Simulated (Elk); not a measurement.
# Does SrFeO3 carry moments in Elk?, part 2 of 2

Wanted: the moments of SrFeO3 and the energy gained by spin polarisation.

Elk 11.2.3 (patched build); PBE with U = 5.40 eV, J = 0.90 eV on Fe d; all-electron APW+lo, Dirac cores, scalar-relativistic bands.

So far. Step 2 (Run 1 (ferro +)): After 24 cycles the largest moment stands at 3.70 μB.

### 3. Run 2 (no spin polarisation)

A run without seeds gives the energy of the state without moments.

Contents of elk.in:

```
tasks
  0

xctype
  20

epsengy
  1e-05

maxscl
  100

rgkmax
  7.0

nempty
  12

swidth
  0.003

lmaxi
  3

sppath
  './'

avec
  7.23540945153 0.00000000000 0.00000000000
  0.00000000000 7.23540945153 0.00000000000
  0.00000000000 0.00000000000 7.23540945153

atoms
  3
  'Sr.in'
  1
  0.0000000000 0.0000000000 0.0000000000   0.000000 0.000000 0.000000
  'Fe.in'
  1
  0.5000000000 0.5000000000 0.5000000000   0.000000 0.000000 0.000000
  'O.in'
  3
  0.0000000000 0.5000000000 0.5000000000   0.000000 0.000000 0.000000
  0.5000000000 0.0000000000 0.5000000000   0.000000 0.000000 0.000000
  0.5000000000 0.5000000000 0.0000000000   0.000000 0.000000 0.000000

ngridk
  6 6 6

dft+u
  1 1
  2 2 0.198446 0.033074
```

The run is started by

```bash
$ OMP_NUM_THREADS=2 elk
```

Numbers of over 12 decimals in the logs are rounded to 6 here.

The program printed:

```text
Warning(gndstate): forces or DFT+U at lmaxo under 8 : 6
  [figures from our tests cut]: type lmaxo 8 and lmaxapw 10

--- INFO.OUT ---
┌─────────────────────────┐
│ Elk code version 11.2.3 │
└─────────────────────────┘

All units are atomic (Hartree, Bohr, etc.)

┌─────────────────────────────────────────────────┐
│ Ground-state run starting from atomic densities │
└─────────────────────────────────────────────────┘

Lattice vectors :
   7.235409452       0.000000000       0.000000000
   0.000000000       7.235409452       0.000000000
   0.000000000       0.000000000       7.235409452

Species : 1 (Sr)
 parameters loaded from : Sr.in
 name : strontium
 nuclear charge    :   -38.00000000
 electronic charge :    38.00000000
 atomic mass :    159721.4892
 muffin-tin radius :    2.600000000
 number of radial points in muffin-tin :   1193
 inner part over the whole radius :   0.9909106339E-02
 number on inner part of muffin-tin    :    847
 approximate nuclear radius :   0.8067967193E-04
 number of mesh points to nuclear radius :    415
 atomic positions (lattice), magnetic fields (Cartesian) :
  1 :   0.00000000  0.00000000  0.00000000    0.00000000  0.00000000  0.00000000

Species : 2 (Fe)
 parameters loaded from : Fe.in
 name : iron
 nuclear charge    :   -26.00000000
 electronic charge :    26.00000000
 atomic mass :    101799.2075
 muffin-tin radius :    2.038688415
 number of radial points in muffin-tin :    993
 inner part over the whole radius :   0.9910363824E-02
 number on inner part of muffin-tin    :    697
 approximate nuclear radius :   0.7160107270E-04
 number of mesh points to nuclear radius :    335
 atomic positions (lattice), magnetic fields (Cartesian) :
  1 :   0.50000000  0.50000000  0.50000000    0.00000000  0.00000000  0.00000000

Species : 3 (O)
 parameters loaded from : O.in
 name : oxygen
 nuclear charge    :   -8.000000000
 electronic charge :    8.000000000
 atomic mass :    29165.12205
 muffin-tin radius :    1.529016311
 number of radial points in muffin-tin :    593
 inner part over the whole radius :   0.9975473927E-02
 number on inner part of muffin-tin    :    406
 approximate nuclear radius :   0.5115538663E-04
 number of mesh points to nuclear radius :    175
 atomic positions (lattice), magnetic fields (Cartesian) :
  1 :   0.00000000  0.50000000  0.50000000    0.00000000  0.00000000  0.00000000
  2 :   0.50000000  0.00000000  0.50000000    0.00000000  0.00000000  0.00000000
  3 :   0.50000000  0.50000000  0.00000000    0.00000000  0.00000000  0.00000000

Total number of atoms per unit cell :    5
Total muffin-tin volume :    154.0357206
 ratio of muffin-tin to unit cell volume :   0.4066606083

Spin treatment :
 spin-unpolarised

Number of Bravais lattice symmetries :   48
Number of crystal symmetries         :   48
Crystal has inversion symmetry
Real symmetric eigensolver will be used

k-point grid :      6     6     6
k-point offset :    0.000000000       0.000000000       0.000000000
k-point set is reduced with full crystal symmetry group
Total number of k-points :       20

Muffin-tin radius times maximum |G+k| :    7.000000000
 using average radius
Maximum |G+k| for APW functions       :    3.793734710
Maximum (1/2)|G+k|²                   :    7.196211524
Maximum |G| for potential and density :    12.00000000
Constant for pseudocharge density :    8
 order of it for each species :   15  15  15
 order of it for pair densities of each species (exact exchange by exxq0 0: 15) :   15  12   5
Radial integration step length :    1

G-vector grid sizes :     28    28    28
Number of G-vectors :    11067

Maximum angular momentum used for
 APW functions            :    8
 outer part of muffin-tin :    6
 inner part of muffin-tin :    3

Number of empty states         :     60
Total number of valence states :     83
Total number of core states    :     44

Third-order local-orbitals added for an l without core states : T
Total number of local-orbitals :     55

Exchange-correlation functional :     20     0     0
 Perdew-Burke-Ernzerhof, Phys. Rev. Lett. 77, 3865 (1996)
 gradient requirement :    1
 generalised gradient approximation (GGA)

DFT+U calculation
 fully localised limit (FLL)
 see Phys. Rev. B 52, R5467 (1995)
 species : 2 (Fe), l = 2, U =   0.19844600, J =   0.03307400

Smearing type :    3
 Fermi-Dirac
Smearing width :   0.3000000000E-02
Effective electronic temperature (K) :    947.3250744

Mixing type :    3
 Broyden mixing, J. Phys. A: Math. Gen. 17, L317 (1984)

Kohn-Sham potential initialised from atomic data

┌──────────────────────────────┐
│ Self-consistent loop started │
└──────────────────────────────┘

┌─────────────────┐
│ Loop number : 1 │
└─────────────────┘

Energies :
 Fermi                       :     0.164710
 sum of occupied eigenvalues :     -2727.7330669417
 electron kinetic            :      4784.7399598566
 core electron kinetic       :      4553.7211196298
 Coulomb                     :     -9277.2057310830
 Coulomb potential           :     -7275.2499836090
 nuclear-nuclear             :     -659.97597515106
 electron-nuclear            :     -9974.8755998708
 Hartree                     :      1357.6458439389
 Madelung                    :     -5639.5807392785
 xc potential                :     -237.22304318923
 exchange                    :     -182.65513505053
 correlation                 :     -3.917988
 DFT+U                       :     0.200770
 electron entropic           :    -0.50940044185474E-02
 total energy                :     -4678.8432177271

Density of states at Fermi energy :    175.6255673
 (states/Hartree/unit cell)

Estimated indirect band gap :   0.2156418787E-02
 from k-point 10 to k-point 7
Estimated direct band gap   :   0.2262930888E-02
 at k-point 7

Charges :
 core                        :    44.00000000
 valence                     :    44.00000000
 interstitial                :    6.989434043
 muffin-tins (core leakage)
  species : 1 (Sr)
   atom 1                    :    35.92322009     (  0.2927481793E-04)
  species : 2 (Fe)
   atom 1                    :    22.91991261     ( -0.2164178845E-06)
  species : 3 (O)
   atom 1                    :    7.389144419     ( -0.9383394506E-08)
   atom 2                    :    7.389144419     ( -0.9383394506E-08)
   atom 3                    :    7.389144419     ( -0.9383394506E-08)
 total in muffin-tins        :    81.01056596
 total calculated charge     :    87.99948996
 total charge                :    88.00000000
 error                       :   0.5100400568E-03

[... earlier loops left out ...]

┌──────────────────┐
│ Loop number : 31 │
└──────────────────┘

Energies :
 Fermi                       :     0.240279
 sum of occupied eigenvalues :     -2717.2105179079
 electron kinetic            :      4790.5221530467
 core electron kinetic       :      4553.0103975944
 Coulomb                     :     -9282.3733576444
 Coulomb potential           :     -7265.0657748396
 nuclear-nuclear             :     -659.97597515106
 electron-nuclear            :     -9995.2296109981
 Hartree                     :      1372.8322285048
 Madelung                    :     -5649.8404702246
 xc potential                :     -242.66689611505
 exchange                    :     -182.85189307628
 correlation                 :     -3.939836
 DFT+U                       :     0.304259
 electron entropic           :    -0.67110954697812E-02
 total energy                :     -4678.3453854338

Density of states at Fermi energy :    240.5109706
 (states/Hartree/unit cell)

Estimated indirect band gap :   0.9501448218E-03
 from k-point 15 to k-point 17
Estimated direct band gap   :   0.3911531185E-02
 at k-point 9

Charges :
 core                        :    44.00000000
 valence                     :    44.00000000
 interstitial                :    7.128158437
 muffin-tins (core leakage)
  species : 1 (Sr)
   atom 1                    :    36.02207810     (  0.2834680843E-04)
  species : 2 (Fe)
   atom 1                    :    24.12233251     ( -0.2164201600E-06)
  species : 3 (O)
   atom 1                    :    6.909143650     ( -0.3201920062E-08)
   atom 2                    :    6.909143650     ( -0.3201920062E-08)
   atom 3                    :    6.909143650     ( -0.3201920062E-08)
 total in muffin-tins        :    80.87184156
 total calculated charge     :    87.99967594
 total charge                :    88.00000000
 error                       :   0.3240626596E-03

┌──────────────────────────────┐
│ Self-consistent loop stopped │
└──────────────────────────────┘

Warning : forces or DFT+U at lmaxo under 8 : 6

Wrote STATE.OUT
```

Run time: 2.3 min. Hardware: 2 threads of Arm Neoverse V1, shared host; peak memory 0.21 GiB; 4.5 min of CPU time.

Numbers from this step:

| Quantity | Value |
| --- | --- |
| density of states at the Fermi level | 8.839 states/eV/cell |
| final state | non-magnetic (no spin polarisation) |

It lies 2621 meV a seeded atom over the first start.

### 4. The states side by side

These are free energies at a smearing of 0.0816 eV, so its entropy term is in the differences. They are divided by the number of seeded atoms, so that cells of unlike size compare.

Orders:

| start | final state | typed order kept | energy over the lowest (meV a seeded atom) | largest sphere moment (μB) | net moment (μB a primitive cell) | DOS at the Fermi level (states/eV a primitive cell) | mesh matched | CPU time (s) |
| --- | --- | --- | --- | --- | --- | --- | --- | --- |
| ferro + | ferromagnetic | yes | 0 | 3.696 | 4.07 | 0.5632 | yes | 654.1 |
| no spin polarisation | non-magnetic | - | 2621 | 0 | 0 | 8.839 | yes | 271 |

### 5. Spin–orbit coupling

Orbital moments arise only with spin–orbit coupling, and measured moments hold them.

The run goes on from the saved lowest state, with the moments along the z axis of the cell.

elk.in, as its differences from that of step 3:

```diff
@@ -1,3 +1,4 @@
 tasks
-  0
+  1
+  15
 
@@ -5,2 +6,5 @@
   20
+
+reducebf
+  0.6
 
@@ -24,2 +28,11 @@
 
+spinpol
+  .true.
+
+spinorb
+  .true.
+
+cmagz
+  .true.
+
 sppath
@@ -39,3 +52,3 @@
   1
-  0.5000000000 0.5000000000 0.5000000000   0.000000 0.000000 0.000000
+  0.5000000000 0.5000000000 0.5000000000   0.000000 0.000000 -0.000600
   'O.in'
```

The run is started by

```bash
$ OMP_NUM_THREADS=2 elk
```

The program printed:

```text
Warning(gndstate): forces or DFT+U at lmaxo under 8 : 6
  [figures from our tests cut]: type lmaxo 8 and lmaxapw 10
Warning(chksvso): spin-orbit splittings by the second variation are low [figures from our tests cut]: local-orbitals by j (lorbdm 7 and 8, zora) mend levels alone

--- INFO.OUT ---
┌─────────────────────────┐
│ Elk code version 11.2.3 │
└─────────────────────────┘

All units are atomic (Hartree, Bohr, etc.)

┌──────────────────────────────────────────┐
│ Ground-state run resuming from STATE.OUT │
└──────────────────────────────────────────┘

Lattice vectors :
   7.235409452       0.000000000       0.000000000
   0.000000000       7.235409452       0.000000000
   0.000000000       0.000000000       7.235409452

Species : 1 (Sr)
 parameters loaded from : Sr.in
 name : strontium
 nuclear charge    :   -38.00000000
 electronic charge :    38.00000000
 atomic mass :    159721.4892
 muffin-tin radius :    2.600000000
 number of radial points in muffin-tin :   1193
 inner part over the whole radius :   0.9909106339E-02
 number on inner part of muffin-tin    :    847
 approximate nuclear radius :   0.8067967193E-04
 number of mesh points to nuclear radius :    415
 atomic positions (lattice), magnetic fields (Cartesian) :
  1 :   0.00000000  0.00000000  0.00000000    0.00000000  0.00000000  0.00000000

Species : 2 (Fe)
 parameters loaded from : Fe.in
 name : iron
 nuclear charge    :   -26.00000000
 electronic charge :    26.00000000
 atomic mass :    101799.2075
 muffin-tin radius :    2.038688415
 number of radial points in muffin-tin :    993
 inner part over the whole radius :   0.9910363824E-02
 number on inner part of muffin-tin    :    697
 approximate nuclear radius :   0.7160107270E-04
 number of mesh points to nuclear radius :    335
 atomic positions (lattice), magnetic fields (Cartesian) :
  1 :   0.50000000  0.50000000  0.50000000    0.00000000  0.00000000  0.00000000

Species : 3 (O)
 parameters loaded from : O.in
 name : oxygen
 nuclear charge    :   -8.000000000
 electronic charge :    8.000000000
 atomic mass :    29165.12205
 muffin-tin radius :    1.529016311
 number of radial points in muffin-tin :    593
 inner part over the whole radius :   0.9975473927E-02
 number on inner part of muffin-tin    :    406
 approximate nuclear radius :   0.5115538663E-04
 number of mesh points to nuclear radius :    175
 atomic positions (lattice), magnetic fields (Cartesian) :
  1 :   0.00000000  0.50000000  0.50000000    0.00000000  0.00000000  0.00000000
  2 :   0.50000000  0.00000000  0.50000000    0.00000000  0.00000000  0.00000000
  3 :   0.50000000  0.50000000  0.00000000    0.00000000  0.00000000  0.00000000

Total number of atoms per unit cell :    5
Total muffin-tin volume :    154.0357206
 ratio of muffin-tin to unit cell volume :   0.4066606083

Spin treatment :
 spin-polarised
 spin-orbit coupling
 global magnetic field (Cartesian) :    0.000000000       0.000000000       0.000000000
 collinear magnetisation in z-direction

Number of Bravais lattice symmetries :   48
Number of crystal symmetries         :    8
Crystal has inversion symmetry
Real symmetric eigensolver will be used

k-point grid :      6     6     6
k-point offset :    0.000000000       0.000000000       0.000000000
k-point set is reduced with full crystal symmetry group
Total number of k-points :       44

Muffin-tin radius times maximum |G+k| :    7.000000000
 using average radius
Maximum |G+k| for APW functions       :    3.793734710
Maximum (1/2)|G+k|²                   :    7.196211524
Maximum |G| for potential and density :    12.00000000
Constant for pseudocharge density :    8
 order of it for each species :   15  15  15
 order of it for pair densities of each species (exact exchange by exxq0 0: 15) :   15  12   5
Radial integration step length :    1

G-vector grid sizes :     28    28    28
Number of G-vectors :    11067

Maximum angular momentum used for
 APW functions            :    8
 outer part of muffin-tin :    6
 inner part of muffin-tin :    3

Number of empty states         :     60
Total number of valence states :    166
Total number of core states    :     44

Third-order local-orbitals added for an l without core states : T
Total number of local-orbitals :     55

Exchange-correlation functional :     20     0     0
 Perdew-Burke-Ernzerhof, Phys. Rev. Lett. 77, 3865 (1996)
 gradient requirement :    1
 generalised gradient approximation (GGA)

DFT+U calculation
 fully localised limit (FLL)
 see Phys. Rev. B 52, R5467 (1995)
 species : 2 (Fe), l = 2, U =   0.19844600, J =   0.03307400

Smearing type :    3
 Fermi-Dirac
Smearing width :   0.3000000000E-02
Effective electronic temperature (K) :    947.3250744

Mixing type :    3
 Broyden mixing, J. Phys. A: Math. Gen. 17, L317 (1984)

Potential read in from STATE.OUT

┌──────────────────────────────┐
│ Self-consistent loop started │
└──────────────────────────────┘

[... earlier loops left out ...]

┌──────────────────┐
│ Loop number : 20 │
└──────────────────┘

Energies :
 Fermi                       :     0.251983
 sum of occupied eigenvalues :     -2717.9677321567
 electron kinetic            :      4790.8494529792
 core electron kinetic       :      4552.9574821776
 Coulomb                     :     -9282.7104396776
 Coulomb potential           :     -7265.9546610264
 nuclear-nuclear             :     -659.97597515106
 electron-nuclear            :     -9994.9832890426
 Hartree                     :      1372.2488245161
 Madelung                    :     -5649.7331091643
 xc potential                :     -242.56046410477
 xc effective B-field        :    -0.302060
 external B-field            :      0.000000
 exchange                    :     -183.00796416064
 correlation                 :     -3.927754
 DFT+U                       :     0.353817
 electron entropic           :    -0.55252530322010E-03
 total energy                :     -4678.4434405634
 (external B-field energy excluded from total)

Density of states at Fermi energy :    15.35080587
 (states/Hartree/unit cell)

Estimated indirect band gap :   0.8713814185E-02
 from k-point 44 to k-point 8
Estimated direct band gap   :   0.2952186057E-01
 at k-point 19

Charges :
 core                        :    44.00000000
 valence                     :    44.00000000
 interstitial                :    7.194374836
 muffin-tins (core leakage)
  species : 1 (Sr)
   atom 1                    :    36.03285446     (  0.2842151673E-04)
  species : 2 (Fe)
   atom 1                    :    23.95535832     ( -0.2164206592E-06)
  species : 3 (O)
   atom 1                    :    6.939155095     ( -0.2377957387E-08)
   atom 2                    :    6.939155095     ( -0.2377957387E-08)
   atom 3                    :    6.939102189     ( -0.2374149322E-08)
 total in muffin-tins        :    80.80562516
 total calculated charge     :    87.99961703
 total charge                :    88.00000000
 error                       :   0.3829650213E-03

Moments :
 interstitial                :   0.1446688653
 muffin-tins
  species : 1 (Sr)
   atom 1                    :   0.7837645633E-02
  species : 2 (Fe)
   atom 1                    :    3.692866363
  species : 3 (O)
   atom 1                    :   0.7403048393E-01
   atom 2                    :   0.7403048393E-01
   atom 3                    :   0.7337737004E-01
 total in muffin-tins        :    3.922142347
 total moment                :    4.066811212

┌──────────────────────────────┐
│ Self-consistent loop stopped │
└──────────────────────────────┘

Warning : forces or DFT+U at lmaxo under 8 : 6

Wrote STATE.OUT
```

The job ended after 13 min (2 threads; peak memory 0.27 GiB; 25 min of CPU time).

Spin moment in the muffin-tin sphere by atom:

| atom | spin moment in the muffin-tin sphere (μB) |
| --- | --- |
| Sr1 | 0.01 |
| Fe2 | 3.69 |
| O3 | 0.07 |
| O4 | 0.07 |
| O5 | 0.07 |

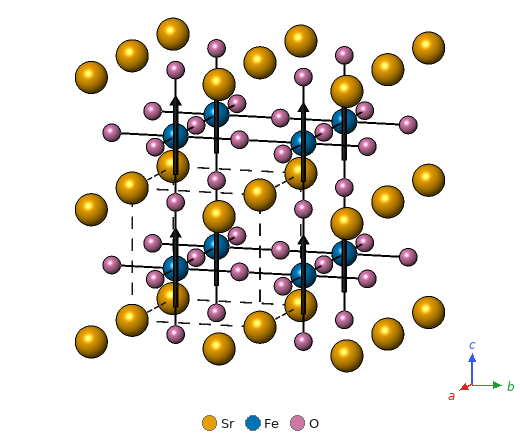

Spin moment in the muffin-tin sphere as arrows, the longest 3.69 μB. Up and down stand for the sign. Arrows give size and sign along the axis of quantisation, drawn up and down the page. 2×2×2 cells are drawn. Some periodic images of atoms are drawn too.

Read from the output:

* density of states at the Fermi level: 0.5641 states/eV/cell
* moment between the spheres: 0.1447 μB
* magnetization: 4.067 μB
* final state: ferromagnetic

Orbital moment <L> in the sphere by atom:

| atom | x (μB) | y (μB) | z (μB) | size |
| --- | --- | --- | --- | --- |
| Sr1 | 0.0000 | 0.0000 | 0.0001 | 0.0001 |
| Fe2 | 0.0000 | 0.0000 | 0.0105 | 0.0105 |
| O3 | 0.0000 | 0.0000 | 0.0026 | 0.0026 |
| O4 | 0.0000 | 0.0000 | 0.0026 | 0.0026 |
| O5 | 0.0000 | 0.0000 | -0.0006 | 0.0006 |

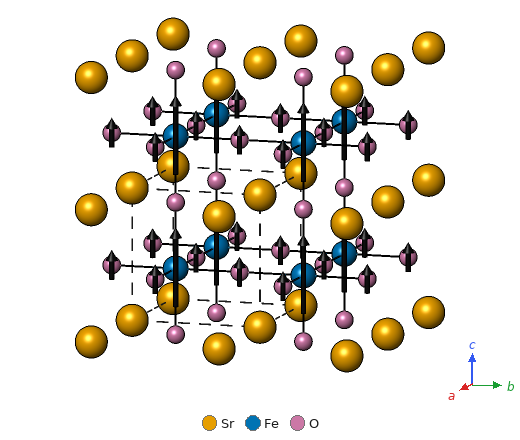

Orbital moment <L> in the sphere as arrows, the longest 0.0105 μB. Each arrow also spans its atom, so small moments look longer than they are. 2×2×2 cells are drawn. Some periodic images of atoms are drawn too.

### 6. Outcome

```
lower run                                                            : with moments
largest site moment                                                  : 3.70 μB
run without spin seeds, over the lowest                              : 2621 meV a seeded atom
with spin–orbit coupling: largest spin moment and its orbital moment : 3.69 and 0.0105 μB
```

In words: The crystal holds moments, up to 3.70 μB, and gains 2621 meV a seeded atom by them. Under a U a spinless open shell is left with part-filled orbitals, which the U penalises, so its energy is no clean measure of what the moments gain. The orbital moment is almost quenched. No antiferromagnetic order was tried, so the session says nothing on how the moments order. Computed site moments are spin alone, inside the muffin-tin sphere; measured ones also hold the orbital part and what lies outside the sphere, and fluctuations can lower them. With a GGA and lmaxo under 10 this build's totals carry angular errors that reach some ten meV an atom in oxides, so smaller differences are in doubt. Under a U a part-filled d shell can order its orbitals; no such lower state was searched for, and the cell's symmetry can forbid it.

Comparison with the measured values:

| quantity | measured | PBE with U = 5.40 eV, J = 0.90 eV on Fe d |
| --- | --- | --- |
| moment (Fe) (μB) | 2.96 | 3.70 (+24.9 %) |

Measured values from arxiv:1207.0921 (2012).

How well it matches: The moment is off by +24.9 %. No cell relaxation is part of this session.

[Logs and program files are shortened in this print: banners, set-up blocks, solver, clock and traceback lines can be left out without a mark of their own.]

[Logs are printed without paths, hosts, clocks, repeated set-up lines and the standing remarks that a program may print on its own settings, such as how far it seeks lower states.]

[Hosts, paths, dates, database ids (printed as entryN), source tags and the programs' standing remarks are cut or masked in the printed files.]

[Where a cell is said to come from a database of computed structures, the database is the Materials Project.]
